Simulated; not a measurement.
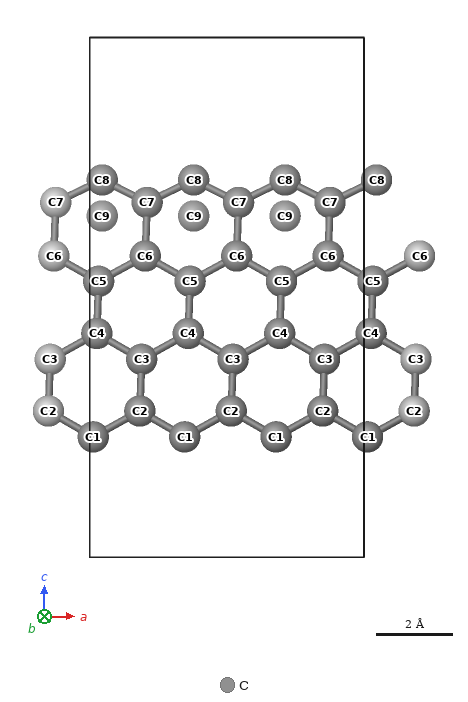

**Figure 1.** The structure as given in the input (ball-and-stick view of the 3 × 1 repeat of the cell, with the vacuum cut short, along the b axis; neighbours outside the cell are drawn fainter; atoms are numbered from 1 in the order of the input). An atom can appear more than once, as a periodic image.

Geometry relaxation, with input and output: C (part 1 of 3)

C (slab, 9 atoms in the cell), computed with DFT PBEsol, scalar-relativistic, plane waves, PAW, no spin polarisation.

The structure derives from a Materials Project entry. The input holds or restrains some coordinates. Forces given for the steps count only the free coordinates. It belongs to a series of runs on one base structure; here: C over the place (0/6, 2/6) of the surface cell, its height relaxed. Figures and captions count atoms from 1; the log counts them from 0 in places.

**The input**
```yaml
crystal:
  lattice:
    - [2.4588140226, 0.0, 0.0]
    - [-1.2294070113, 8.7848638378, 0.0]
    - [0.0, 0.0, 25.8863084286]
  atoms:
    - { symbol: C, position: [0.039169795, 0.0783395899, 0.3283589092] }
    - { symbol: C, position: [0.5489622436, 0.0979244873, 0.3549610354] }
    - { symbol: C, position: [0.5685471411, 0.1370942823, 0.4081652878] }
    - { symbol: C, position: [0.0783395899, 0.1566791797, 0.4347674139] }
    - { symbol: C, position: [0.0983391528, 0.1966795219, 0.4884477367] }
    - { symbol: C, position: [0.6080958882, 0.2161929013, 0.5144630978] }
    - { symbol: C, position: [0.6288531168, 0.2577114228, 0.5695621573] }
    - { symbol: C, position: [0.1376152981, 0.275236241, 0.5927073799] }
    - { symbol: C, position: [0.1376152981, 0.6085695743, 0.5556221384] }
basis:
  ecutwfc: 420
kpoints:
  mp_grid: { grid: [12, 4, 1] }
hamiltonian:
  xc: pbesol
scf:
  occupations: { method: gaussian, width: 0.1 }
output:
  forces: true
  eigenvalues: true
  write_density: true
  write_potential: true
  elf: true
  volumetric_format: npy
relax:
  adjacent_minimum: "off"
  f_tol: 0.02
  max_steps: 25
  constraints: [{ sites: [0, 1, 2, 3, 4, 5, 6, 7] }, { site: 8, fix: xy }]
efield:
  axis: 3
  dipole_correction: true
  ramp_width: 0.04
```

Command:
```bash
dft run input.yaml --threads 2 --pin off --max-ram 5120MiB --backend cpu --events-out ev --progress --plain --runs-dir out
```

**Output**
```
Engine: dft, x86_64-unknown-linux-gnu
Pseudopotentials: kind: paw
Pseudopotential: C, paw, valence charge 4, recommended cutoff 420 eV (normal), C.paw
Functional definition: PBEsol
  exchange = pbesol_x
  correlation = pbesol_c
Crystal: 9 atoms, lattice volume = 559.153 Å³
Basis set: ecut = 420 eV, 10839 PW (Γ), exchange–correlation on 36×120×360 points (8 copies of the dense FFT grid, shifted against one another)
Bands: 27, of which v1, the nominal top of the filled ones, is band 18 counted from 1 (17 counted from 0)
Symmetry: 1 space group operations
Space group: P1 (ITA 1), of the structure as read, at distance tolerance 8.2e-5 Å
k-points: 26 of 48 (time reversal used)
Non-local potential: C, projectors of the file, l = 0: 2, l = 1: 2, l = 2: 1
PAW form: soft (Blöchl's): semilocal exchange-correlation on the pseudo side does not see the compensation charge
PAW frozen core: C, regenerated for the run's functional, and the local potential with it (the file was generated under x = pbe(κ = 0.804, μ = 0.2195149727645171), c = pbe(β = 0.06672455060314922))
PAW one-centre angular grid: C, 110 points (default); XC on 64 Gauss nodes
Initial density: superposition of atomic densities (neutral atoms: chi_scale 0, normalization atom), corrected by the library's trained network
Initial wavefunctions: pseudopotential atomic-orbital guess
Functional: x = pbesol(κ = 0.804, μ = 0.12345679012345678), c = pbesol(β = 0.046)
SCF iter   1: F=—  HF=-2206.249946 eV  |F-HF|=—  |Δ(HF+E_count)|=         —  Δρ=1.06e-2  dr2=2.23e0  ethr=1.77e-3  p=0.023 e·Å  D=7.60e-3 V/Å  ΔV_dip=-0.20 eV  dr2_dipole=4.41e-2  V_vac-E_F(+/−)=6.46/6.66 eV  ⟨swp⟩=10.3  Hψ=4416  notcnv=0  defer=29
efield: sawtooth ramp at fractional position 0.9405 (placed from the atoms, in the widest stretch of the axis that holds none; the zero of the levels goes with the place), width 0.0400; the density the first Hamiltonian is built on has a dipole p = 0.023 e·Å; the dipole correction subtracts the counter field D = 7.60e-3 V/Å, which shifts the + side's vacuum level by -0.20 eV against the − side's; the planar-averaged density in the ramp window peaks in size at 4.8e-6 e/Å³
preconditioner: auto → LDOS  [insulator: Δε(μ)=0.115 eV  Ē_g=11.518 eV  σ=0.100 eV  W_gap=0.58  n_scr=54 (ndim 8)  ℏωp=9.4 eV  f_vac=0.751  D(μ)=7.12/eV (n_scr^D=44)  ε∞_Penn≈1.7  β→1.0]
SCF iter   2: F=—  HF=-2206.238262 eV  |F-HF|=—  |Δ(HF+E_count)|=   1.17e-2  Δρ=1.63e-2  dr2=7.19e0  ethr=1.77e-3  p=0.012 e·Å  D=3.77e-3 V/Å  ΔV_dip=-0.10 eV  dr2_dipole=9.87e-1  V_vac-E_F(+/−)=6.16/6.26 eV  ⟨swp⟩=3.0  Hψ=1485  notcnv=0  defer=79  recentre
SCF iter   3: F=—  HF=-2206.138878 eV  |F-HF|=—  |Δ(HF+E_count)|=   9.94e-2  Δρ=5.09e-3  dr2=5.79e-1  ethr=1.77e-3  p=0.017 e·Å  D=5.62e-3 V/Å  ΔV_dip=-0.15 eV  dr2_dipole=2.52e-2  V_vac-E_F(+/−)=6.30/6.45 eV  ⟨swp⟩=2.0  Hψ=731  notcnv=0  defer=79
SCF iter   4: F=—  HF=-2206.109502 eV  |F-HF|=—  |Δ(HF+E_count)|=   2.94e-2  Δρ=4.51e-3  dr2=3.42e-1  ethr=1.61e-3  p=0.005 e·Å  D=1.78e-3 V/Å  ΔV_dip=-0.05 eV  dr2_dipole=3.73e-2  V_vac-E_F(+/−)=6.15/6.20 eV  ⟨swp⟩=1.5  Hψ=924  notcnv=0  defer=80
SCF iter   5: F=—  HF=-2206.103924 eV  |F-HF|=—  |Δ(HF+E_count)|=   5.58e-3  Δρ=3.07e-3  dr2=1.32e-1  ethr=9.50e-4  p=-0.002 e·Å  D=-5.38e-4 V/Å  ΔV_dip=0.01 eV  dr2_dipole=1.51e-2  V_vac-E_F(+/−)=6.13/6.12 eV  ⟨swp⟩=1.4  Hψ=629  notcnv=0  defer=85
SCF iter   6: F=—  HF=-2206.097268 eV  |F-HF|=—  |Δ(HF+E_count)|=   6.66e-3  Δρ=1.21e-3  dr2=1.37e-2  ethr=3.67e-4  p=-0.008 e·Å  D=-2.45e-3 V/Å  ΔV_dip=0.06 eV  dr2_dipole=5.71e-5  V_vac-E_F(+/−)=6.11/6.05 eV  ⟨swp⟩=1.4  Hψ=629  notcnv=0  defer=85
SCF iter   7: F=—  HF=-2206.096493 eV  |F-HF|=—  |Δ(HF+E_count)|=   7.74e-4  Δρ=1.14e-3  dr2=2.10e-2  ethr=3.80e-5  p=-0.009 e·Å  D=-2.94e-3 V/Å  ΔV_dip=0.08 eV  dr2_dipole=4.57e-3  V_vac-E_F(+/−)=6.13/6.05 eV  ⟨swp⟩=1.5  Hψ=668  notcnv=0  defer=85
SCF iter   8: F=—  HF=-2206.095827 eV  |F-HF|=—  |Δ(HF+E_count)|=   6.66e-4  Δρ=5.11e-4  dr2=4.17e-3  ethr=3.80e-5  p=-0.010 e·Å  D=-3.16e-3 V/Å  ΔV_dip=0.08 eV  dr2_dipole=9.69e-4  V_vac-E_F(+/−)=6.13/6.04 eV  ⟨swp⟩=1.0  Hψ=647  notcnv=0  defer=85
SCF iter   9: F=—  HF=-2206.095706 eV  |F-HF|=—  |Δ(HF+E_count)|=   1.21e-4  Δρ=3.25e-4  dr2=1.32e-3  ethr=1.16e-5  p=-0.006 e·Å  D=-1.88e-3 V/Å  ΔV_dip=0.05 eV  dr2_dipole=7.25e-5  V_vac-E_F(+/−)=6.14/6.09 eV  ⟨swp⟩=2.5  Hψ=907  notcnv=0  defer=85
SCF iter  10: F=—  HF=-2206.095682 eV  |F-HF|=—  |Δ(HF+E_count)|=   2.34e-5  Δρ=1.04e-4  dr2=1.24e-4  ethr=3.67e-6  p=-0.005 e·Å  D=-1.53e-3 V/Å  ΔV_dip=0.04 eV  dr2_dipole=1.12e-5  V_vac-E_F(+/−)=6.14/6.10 eV  ⟨swp⟩=1.6  Hψ=817  notcnv=0  defer=85
SCF iter  11: F=—  HF=-2206.095699 eV  |F-HF|=—  |Δ(HF+E_count)|=   1.66e-5  Δρ=4.81e-5  dr2=2.41e-5  ethr=3.43e-7  p=-0.004 e·Å  D=-1.25e-3 V/Å  ΔV_dip=0.03 eV  dr2_dipole=5.45e-6  V_vac-E_F(+/−)=6.14/6.11 eV  ⟨swp⟩=2.0  Hψ=837  notcnv=0  defer=85
SCF iter  12: F=-2206.095699 eV  HF=-2206.095702 eV  |F-HF|=3.20e-6  |Δ(HF+E_count)|=   3.51e-6  Δρ=2.08e-5  dr2=5.37e-6  ethr=2.78e-8  p=-0.003 e·Å  D=-1.12e-3 V/Å  ΔV_dip=0.03 eV  dr2_dipole=1.20e-6  V_vac-E_F(+/−)=6.14/6.11 eV  ⟨swp⟩=24.7  Hψ=7108  notcnv=0
SCF 1 converged in 12 iterations: F = -2206.095699 eV  dr2 = 5.37e-6
  greatest PAW one-centre occupation: 0.763 electrons in one spin orbital (limit 2), on the C atom at site 8 (counted from 0), in its partial waves of l = 0
relax step   1: F+E_penalty+E_count = -2206.09569908 eV  Δ(F+E_penalty+E_count) = +0.000e0 eV  max|allowed force component| = 1.658e-1 eV/Å  Δτ_max = 0.0000 Å  (12 SCF iters, dr2 threshold 1.00e-5 eV, accepted)
Initial density: handed on by an earlier stage of this run
Initial wavefunctions: those handed on with the density
iter 1 solved again at ethr=1.24e-4 eV; its pass at ethr=3.10e-3 eV (dr2=4.46e-2 eV) is discarded
SCF iter   1: F=—  HF=-2206.132655 eV  |F-HF|=—  |Δ(HF+E_count)|=         —  Δρ=1.87e-3  dr2=4.29e-2  ethr=1.24e-4  p=-0.003 e·Å  D=-1.12e-3 V/Å  ΔV_dip=0.03 eV  dr2_dipole=3.49e-4  V_vac-E_F(+/−)=6.14/6.11 eV  ⟨swp⟩=1.0  Hψ=2467  notcnv=0  defer=67
efield: sawtooth ramp at fractional position 0.9405 (handed on by an earlier solve), width 0.0400; the density the first Hamiltonian is built on has a dipole p = -0.003 e·Å; the dipole correction subtracts the counter field D = -1.12e-3 V/Å, which shifts the + side's vacuum level by +0.03 eV against the − side's; the planar-averaged density in the ramp window peaks in size at 1.1e-7 e/Å³
preconditioner: auto → LDOS  [metal: Δε(μ)=0.056 eV  Ē_g=11.658 eV  σ=0.100 eV  W_gap=0.29  n_scr=54 (ndim 8)  ℏωp=9.4 eV  f_vac=0.757  D(μ)=10.22/eV (n_scr^D=58)  β→1.0]
SCF iter   2: F=—  HF=-2206.131252 eV  |F-HF|=—  |Δ(HF+E_count)|=   1.40e-3  Δρ=6.38e-4  dr2=2.87e-3  ethr=1.19e-4  p=-0.006 e·Å  D=-2.06e-3 V/Å  ΔV_dip=0.05 eV  dr2_dipole=8.64e-5  V_vac-E_F(+/−)=6.16/6.10 eV  ⟨swp⟩=1.4  Hψ=653  notcnv=0  defer=67
SCF iter   3: F=—  HF=-2206.131533 eV  |F-HF|=—  |Δ(HF+E_count)|=   2.81e-4  Δρ=3.65e-4  dr2=5.64e-4  ethr=7.97e-6  p=-0.008 e·Å  D=-2.52e-3 V/Å  ΔV_dip=0.07 eV  dr2_dipole=2.94e-5  V_vac-E_F(+/−)=6.17/6.10 eV  ⟨swp⟩=2.0  Hψ=918  notcnv=0  defer=67
SCF iter   4: F=—  HF=-2206.131533 eV  |F-HF|=—  |Δ(HF+E_count)|=   3.57e-7  Δρ=1.12e-4  dr2=5.64e-5  ethr=1.57e-6  p=-0.008 e·Å  D=-2.70e-3 V/Å  ΔV_dip=0.07 eV  dr2_dipole=4.51e-7  V_vac-E_F(+/−)=6.17/6.10 eV  ⟨swp⟩=2.2  Hψ=742  notcnv=0  defer=67
SCF iter   5: F=—  HF=-2206.131572 eV  |F-HF|=—  |Δ(HF+E_count)|=   3.84e-5  Δρ=6.35e-5  dr2=2.38e-5  ethr=1.57e-7  p=-0.009 e·Å  D=-2.97e-3 V/Å  ΔV_dip=0.08 eV  dr2_dipole=7.84e-10  V_vac-E_F(+/−)=6.18/6.10 eV  ⟨swp⟩=2.2  Hψ=1045  notcnv=0  defer=67
SCF iter   6: F=—  HF=-2206.131573 eV  |F-HF|=—  |Δ(HF+E_count)|=   9.31e-7  Δρ=1.66e-5  dr2=6.01e-6  ethr=6.62e-8  p=-0.010 e·Å  D=-3.10e-3 V/Å  ΔV_dip=0.08 eV  dr2_dipole=8.49e-7  V_vac-E_F(+/−)=6.18/6.10 eV  ⟨swp⟩=2.8  Hψ=1166  notcnv=0  defer=67
iter 7 did not close the SCF: its close was put off until two iterations running show no level that it waits for move by more than its bar (scf_convergence_deferred on its scf_iter line)
SCF iter   7: F=-2206.131574 eV  HF=-2206.131575 eV  |F-HF|=4.10e-7  |Δ(HF+E_count)|=   2.00e-6  Δρ=1.05e-5  dr2=1.46e-6  ethr=4.77e-9  p=-0.010 e·Å  D=-3.18e-3 V/Å  ΔV_dip=0.08 eV  dr2_dipole=1.87e-7  V_vac-E_F(+/−)=6.18/6.10 eV  ⟨swp⟩=20.1  Hψ=6068  notcnv=0
SCF iter   8: F=-2206.131575 eV  HF=-2206.131575 eV  |F-HF|=2.14e-7  |Δ(HF+E_count)|=   4.63e-7  Δρ=4.68e-6  dr2=2.47e-7  ethr=4.05e-9  p=-0.010 e·Å  D=-3.21e-3 V/Å  ΔV_dip=0.08 eV  dr2_dipole=2.73e-8  V_vac-E_F(+/−)=6.18/6.10 eV  ⟨swp⟩=11.5  Hψ=5144  notcnv=0
SCF 2 converged in 8 iterations: F = -2206.131575 eV  dr2 = 2.47e-7
[... from here on the iterations of each SCF are left out, up to the last one ...]
relax step   2: F+E_penalty+E_count = -2206.13157532 eV  Δ(F+E_penalty+E_count) = -3.588e-2 eV  max|allowed force component| = 2.046e-1 eV/Å  Δτ_max = 0.1931 Å  (8 SCF iters, dr2 threshold 1.72e-6 eV, accepted)
efield: sawtooth ramp at fractional position 0.9405 (handed on by an earlier solve), width 0.0400; the density the first Hamiltonian is built on has a dipole p = -0.010 e·Å; the dipole correction subtracts the counter field D = -3.21e-3 V/Å, which shifts the + side's vacuum level by +0.08 eV against the − side's; the planar-averaged density in the ramp window peaks in size at 1.0e-7 e/Å³
preconditioner: auto → LDOS  [metal: Δε(μ)=0.047 eV  Ē_g=11.658 eV  σ=0.100 eV  W_gap=0.25  n_scr=54 (ndim 8)  ℏωp=9.4 eV  f_vac=0.757  D(μ)=9.79/eV (n_scr^D=58)  β→1.0]
SCF 3 converged in 7 iterations: F = -2206.174487 eV  dr2 = 8.42e-7
relax step   3: F+E_penalty+E_count = -2206.17448725 eV  Δ(F+E_penalty+E_count) = -4.291e-2 eV  max|allowed force component| = 2.331e-1 eV/Å  Δτ_max = 0.1950 Å  (7 SCF iters, dr2 threshold 2.62e-6 eV, accepted)
efield: sawtooth ramp at fractional position 0.9405 (handed on by an earlier solve), width 0.0400; the density the first Hamiltonian is built on has a dipole p = -0.016 e·Å; the dipole correction subtracts the counter field D = -5.03e-3 V/Å, which shifts the + side's vacuum level by +0.13 eV against the − side's; the planar-averaged density in the ramp window peaks in size at 1.2e-7 e/Å³
preconditioner: auto → LDOS  [metal: Δε(μ)=0.024 eV  Ē_g=11.654 eV  σ=0.100 eV  W_gap=0.14  n_scr=54 (ndim 8)  ℏωp=9.4 eV  f_vac=0.757  D(μ)=9.45/eV (n_scr^D=58)  β→1.0]
SCF 4 converged in 5 iterations: F = -2206.221381 eV  dr2 = 1.17e-5
  Residual-converged pass: ⟨swp⟩=1.0  Hψ=806  notcnv=0  max |occ|·‖R‖ = 7.1e-9 eV (tolerance 1.0e-8 eV)  dr2=1.17e-5  dr2_onsite=1.42e-7  max |Δocc| = 1.1e-10
relax step   4: F+E_penalty+E_count = -2206.22138108 eV  Δ(F+E_penalty+E_count) = -4.689e-2 eV  max|allowed force component| = 2.444e-1 eV/Å  Δτ_max = 0.1950 Å  (5 SCF iters, dr2 threshold 5.44e-5 eV, accepted)
efield: sawtooth ramp at fractional position 0.9405 (handed on by an earlier solve), width 0.0400; the density the first Hamiltonian is built on has a dipole p = -0.019 e·Å; the dipole correction subtracts the counter field D = -6.30e-3 V/Å, which shifts the + side's vacuum level by +0.16 eV against the − side's; the planar-averaged density in the ramp window peaks in size at 1.2e-7 e/Å³
preconditioner: auto → LDOS  [metal: Δε(μ)=0.037 eV  Ē_g=11.652 eV  σ=0.100 eV  W_gap=0.20  n_scr=54 (ndim 8)  ℏωp=9.4 eV  f_vac=0.758  D(μ)=9.20/eV (n_scr^D=54)  β→1.0]
SCF 5 converged in 5 iterations: F = -2206.268531 eV  dr2 = 1.13e-5
  Residual-converged pass: ⟨swp⟩=1.0  Hψ=806  notcnv=0  max |occ|·‖R‖ = 7.0e-9 eV (tolerance 1.0e-8 eV)  dr2=1.13e-5  dr2_onsite=1.32e-7  max |Δocc| = 9.8e-14
```

The PBEsol relaxation behind this (9 atoms in its input) took 6.7 min on 2 threads of Intel Xeon at 2.5 GHz (Skylake/Cascade Lake), with a peak memory of 0.82 GiB. The host was shared, and the program was a development build.
